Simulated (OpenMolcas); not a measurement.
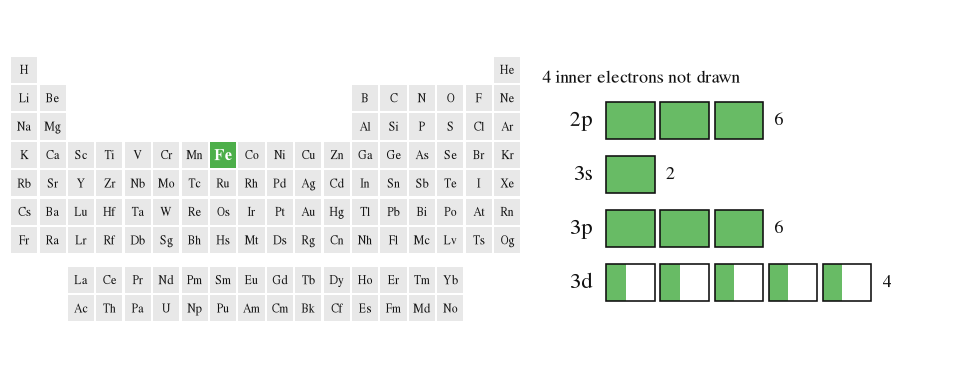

Left, the place of iron in the periodic table; right, the outer shells of the leading configuration of the lowest level: a box for each of the 2l + 1 orbitals, shaded by the share of the shell that is filled, with the electron count at the right.

Run report: Fe⁴⁺, multiconfigurational calculation (part 1 of 2)

- system: Fe⁴⁺, among 4 point charges of −2.5 e at 2.08 Å, tetrahedron (Td), whose field is part of the energies.
- method: state-averaged CASSCF, active space 4 electrons in the shell 3d, basis ANO-RCC-VDZP, DKH2 scalar Hamiltonian, spin-orbit coupling by RASSI with atomic mean-field integrals (OpenMolcas)

### Output (extracts)
```
--- SEWARD ---
Basis set label: FE.ANO-RCC...5S4P2D1F.

      Electronic valence basis set:
      ------------------
      Associated Effective Charge  26.000000 au
      Associated Actual Charge     26.000000 au
      Nuclear Model: Point charge

      Shell  nPrim  nBasis  Cartesian Spherical Contaminant
         s      21       5        X
         p      15       4        X
         d      10       2                 X
         f       6       1                 X
                  Relativistic Douglas-Kroll-Hess integrals:
                    - DKH order of Hamiltonian: 2
                    - DKH order of Properties : 0
                  Atomic mean-field integrals
--- RASSCF ---
Wave function specifications:
      -----------------------------

      Number of closed shell electrons          18
      Number of electrons in active shells       4
      Max number of holes in RAS1 space          0
      Max nr of electrons in RAS3 space          0
      Number of inactive orbitals                9
      Number of active orbitals                  5
      Number of secondary orbitals              20
      Spin quantum number                      2.0
      State symmetry                             1
Orbital specifications:
      -----------------------

      Symmetry species                           1
                                                 a
      Frozen orbitals                            0
      Inactive orbitals                          9
      Active orbitals                            5
      RAS1 orbitals                              0
      RAS2 orbitals                              5
      RAS3 orbitals                              0
      Secondary orbitals                        20
      Deleted orbitals                           0
      Number of basis functions                 34
      Number of CSFs                             5
      Number of root(s) required                 5
      Iter CI   SX   CI       RASSCF       Energy    max ROT     max BLB   max BLB  Level Ln srch  Step   QN
          iter iter root      energy       change     param      element    value   shift minimum  type update
 Nr of preliminary CI iterations:   1
      Total energies have been shifted. Add                -1000.00 au
        1   1    7    0  -277.08517853    0.00E+00  -2.32E-01*   7  20 1 -6.49E-01*  0.00   0.00    SX    NO
        2   1    6    0  -277.65853646   -5.73E-01* -2.41E-02    8  21 1  2.37E-01*  0.00   0.00    SX    NO
        3   1    6    0  -277.67441472   -1.59E-02*  2.12E-02    7  20 1 -3.65E-02*  0.00   0.00    SX    NO
        4   1    6    0  -277.67614160   -1.73E-03* -9.18E-03    8  21 1  2.33E-02*  0.00   0.00    SX    NO
        5   1    5    0  -277.67650489   -3.63E-04* -2.98E-03    9  22 1 -1.05E-02*  0.00   0.67    QN   YES
        6   1    4    0  -277.67661850   -1.14E-04*  8.32E-05    7  20 1 -1.54E-04*  0.00   1.02    QN   YES
        7   1    4    0  -277.67661856   -5.91E-08*  2.11E-05    9  10 1  1.84E-05   0.00   0.95    QN   YES
        8   1    4    0  -277.67661856   -1.48E-09   3.85E-06    7  11 1  4.71E-06   0.00   0.89    QN   YES
      Convergence after  8 iterations
        9   1    4    0  -277.67661856   -1.02E-10   3.85E-06    9  10 1  1.40E-06   0.00   0.89    QN   YES
      Natural orbitals and occupation numbers for root  1
      sym 1:   0.000000   1.000000   1.000000   1.000000   1.000000
      Natural orbitals and occupation numbers for root  2
      sym 1:   1.000000   1.000000   1.000000   1.000000   0.000000
      Natural orbitals and occupation numbers for root  3
      sym 1:   1.000000   1.000000   1.000000   0.000000   1.000000
::    RASSCF root number  1 Total energy:  -1277.67829985
::    RASSCF root number  2 Total energy:  -1277.67829985
::    RASSCF root number  3 Total energy:  -1277.67829985
::    RASSCF root number  4 Total energy:  -1277.67409663
::    RASSCF root number  5 Total energy:  -1277.67409663
--- RASSCF ---
Wave function specifications:
      -----------------------------

      Number of closed shell electrons          18
      Number of electrons in active shells       4
      Max number of holes in RAS1 space          0
      Max nr of electrons in RAS3 space          0
      Number of inactive orbitals                9
      Number of active orbitals                  5
      Number of secondary orbitals              20
      Spin quantum number                      1.0
      State symmetry                             1
Orbital specifications:
      -----------------------

      Symmetry species                           1
                                                 a
      Frozen orbitals                            0
      Inactive orbitals                          9
      Active orbitals                            5
      RAS1 orbitals                              0
      RAS2 orbitals                              5
      RAS3 orbitals                              0
      Secondary orbitals                        20
      Deleted orbitals                           0
      Number of basis functions                 34
      Number of CSFs                            45
      Number of root(s) required                45
      Iter CI   SX   CI       RASSCF       Energy    max ROT     max BLB   max BLB  Level Ln srch  Step   QN
          iter iter root      energy       change     param      element    value   shift minimum  type update
 Nr of preliminary CI iterations:   1
      Total energies have been shifted. Add                -1000.00 au
        1   1    5    0  -277.48983699    0.00E+00  -1.44E-02   12  25 1 -1.72E-02*  0.00   0.00    SX    NO
        2   1    5    0  -277.49065757   -8.21E-04*  4.57E-03    7  20 1 -1.41E-02*  0.00   0.00    SX    NO
        3   1    5    0  -277.49076381   -1.06E-04* -2.30E-03    7  20 1  5.45E-03*  0.00   0.00    SX    NO
        4   1    5    0  -277.49078631   -2.25E-05* -1.06E-03    7  20 1 -2.64E-03*  0.00   0.00    SX    NO
        5   1    5    0  -277.49079127   -4.96E-06*  3.38E-04    7  20 1  1.23E-03*  0.00   0.68    QN   YES
        6   1    3    0  -277.49079266   -1.39E-06* -9.74E-07    7  20 1  1.72E-06   0.00   1.00    QN   YES
        7   1    2    0  -277.49079266   -5.68E-12   2.27E-07    9  13 1 -2.77E-07   0.00   0.91    QN   YES
      Convergence after  7 iterations
        8   1    2    0  -277.49079266    4.55E-13   2.27E-07    9  13 1 -5.40E-08   0.00   0.91    QN   YES
      Natural orbitals and occupation numbers for root  1
      sym 1:   0.505879   0.998670   1.346112   0.511631   0.637708
      Natural orbitals and occupation numbers for root  2
      sym 1:   0.507798   1.358069   0.985737   0.641829   0.506566
      Natural orbitals and occupation numbers for root  3
      sym 1:   0.505724   1.348524   0.996068   0.638567   0.511117
::    RASSCF root number  1 Total energy:  -1277.55800329
::    RASSCF root number  2 Total energy:  -1277.55800329
::    RASSCF root number  3 Total energy:  -1277.55800329
::    RASSCF root number  4 Total energy:  -1277.55663688
::    RASSCF root number  5 Total energy:  -1277.55663688
::    RASSCF root number  6 Total energy:  -1277.55663688
::    RASSCF root number  7 Total energy:  -1277.55370478
::    RASSCF root number  8 Total energy:  -1277.55370478
::    RASSCF root number  9 Total energy:  -1277.55370478
::    RASSCF root number 10 Total energy:  -1277.55352486
::    RASSCF root number 11 Total energy:  -1277.55352486
::    RASSCF root number 12 Total energy:  -1277.54189135
::    RASSCF root number 13 Total energy:  -1277.54189135
::    RASSCF root number 14 Total energy:  -1277.54189135
::    RASSCF root number 15 Total energy:  -1277.53692581
::    RASSCF root number 16 Total energy:  -1277.53692581
::    RASSCF root number 17 Total energy:  -1277.53692581
::    RASSCF root number 18 Total energy:  -1277.53653613
::    RASSCF root number 19 Total energy:  -1277.53653613
::    RASSCF root number 20 Total energy:  -1277.53653613
::    RASSCF root number 21 Total energy:  -1277.53526747
::    RASSCF root number 22 Total energy:  -1277.52582606
::    RASSCF root number 23 Total energy:  -1277.52582606
::    RASSCF root number 24 Total energy:  -1277.52582606
::    RASSCF root number 25 Total energy:  -1277.52315863
::    RASSCF root number 26 Total energy:  -1277.52315863
::    RASSCF root number 27 Total energy:  -1277.52165686
::    RASSCF root number 28 Total energy:  -1277.52165686
::    RASSCF root number 29 Total energy:  -1277.52165686
::    RASSCF root number 30 Total energy:  -1277.52076948
--- RASSCF ---
Wave function specifications:
      -----------------------------

      Number of closed shell electrons          18
      Number of electrons in active shells       4
      Max number of holes in RAS1 space          0
      Max nr of electrons in RAS3 space          0
      Number of inactive orbitals                9
      Number of active orbitals                  5
      Number of secondary orbitals              20
      Spin quantum number                      0.0
      State symmetry                             1
Orbital specifications:
      -----------------------

      Symmetry species                           1
                                                 a
      Frozen orbitals                            0
      Inactive orbitals                          9
      Active orbitals                            5
      RAS1 orbitals                              0
      RAS2 orbitals                              5
      RAS3 orbitals                              0
      Secondary orbitals                        20
      Deleted orbitals                           0
      Number of basis functions                 34
      Number of CSFs                            50
      Number of root(s) required                50
      Iter CI   SX   CI       RASSCF       Energy    max ROT     max BLB   max BLB  Level Ln srch  Step   QN
          iter iter root      energy       change     param      element    value   shift minimum  type update
 Nr of preliminary CI iterations:   1
      Total energies have been shifted. Add                -1000.00 au
        1   1    5    0  -277.39836507    0.00E+00   5.97E-03   12  25 1 -7.21E-03*  0.00   0.00    SX    NO
        2   1    5    0  -277.39857956   -2.14E-04* -1.84E-03    7  20 1 -7.22E-03*  0.00   0.00    SX    NO
        3   1    5    0  -277.39860626   -2.67E-05* -9.30E-04    7  20 1  2.71E-03*  0.00   0.00    SX    NO
        4   1    5    0  -277.39861179   -5.52E-06* -4.22E-04    7  20 1 -1.31E-03*  0.00   0.00    SX    NO
        5   1    4    0  -277.39861297   -1.18E-06* -1.34E-04    7  20 1  6.00E-04*  0.00   0.68    QN   YES
        6   1    2    0  -277.39861329   -3.22E-07*  1.12E-07    5  20 1 -2.66E-07   0.00   1.00    QN   YES
        7   1    2    0  -277.39861329   -2.50E-12   3.82E-08    8  10 1 -5.79E-08   0.00   1.00    QN   YES
      Convergence after  7 iterations
        8   1    2    0  -277.39861329    2.27E-13   3.82E-08    5  20 1  8.29E-09   0.00   1.00    QN   YES
      Natural orbitals and occupation numbers for root  1
      sym 1:   0.269456   1.595816   1.595816   0.269456   0.269456
      Natural orbitals and occupation numbers for root  2
      sym 1:   1.168848   1.432585   0.806440   0.429621   0.162507
      Natural orbitals and occupation numbers for root  3
      sym 1:   1.470557   1.129255   0.336628   0.206340   0.857219
::    RASSCF root number  1 Total energy:  -1277.50018615
::    RASSCF root number  2 Total energy:  -1277.49834636
::    RASSCF root number  3 Total energy:  -1277.49834636
::    RASSCF root number  4 Total energy:  -1277.49834636
::    RASSCF root number  5 Total energy:  -1277.49655373
::    RASSCF root number  6 Total energy:  -1277.49655373
::    RASSCF root number  7 Total energy:  -1277.49655373
::    RASSCF root number  8 Total energy:  -1277.49298282
::    RASSCF root number  9 Total energy:  -1277.49242324
::    RASSCF root number 10 Total energy:  -1277.49242324
::    RASSCF root number 11 Total energy:  -1277.49229541
::    RASSCF root number 12 Total energy:  -1277.49229541
::    RASSCF root number 13 Total energy:  -1277.49229541
::    RASSCF root number 14 Total energy:  -1277.48726515
::    RASSCF root number 15 Total energy:  -1277.48580227
::    RASSCF root number 16 Total energy:  -1277.48580227
::    RASSCF root number 17 Total energy:  -1277.48580227
::    RASSCF root number 18 Total energy:  -1277.48472131
::    RASSCF root number 19 Total energy:  -1277.48472131
::    RASSCF root number 20 Total energy:  -1277.48081823
::    RASSCF root number 21 Total energy:  -1277.48081823
::    RASSCF root number 22 Total energy:  -1277.48081823
::    RASSCF root number 23 Total energy:  -1277.45273539
::    RASSCF root number 24 Total energy:  -1277.43966885
::    RASSCF root number 25 Total energy:  -1277.43966885
::    RASSCF root number 26 Total energy:  -1277.43966885
::    RASSCF root number 27 Total energy:  -1277.43463315
::    RASSCF root number 28 Total energy:  -1277.43463315
::    RASSCF root number 29 Total energy:  -1277.40108832
::    RASSCF root number 30 Total energy:  -1277.40025970
```

(Continued in part 2.) Outcome of the run: converged.

Time and hardware: the OpenMolcas run behind this took 20 s of wall time on one thread of Arm Neoverse V2. Launch command: `OMP_NUM_THREADS=1 MOLCAS_MEM=1689 MOLCAS_PROJECT=a pymolcas a.inp > a.log`. The host was shared with other jobs, which can slow a run.
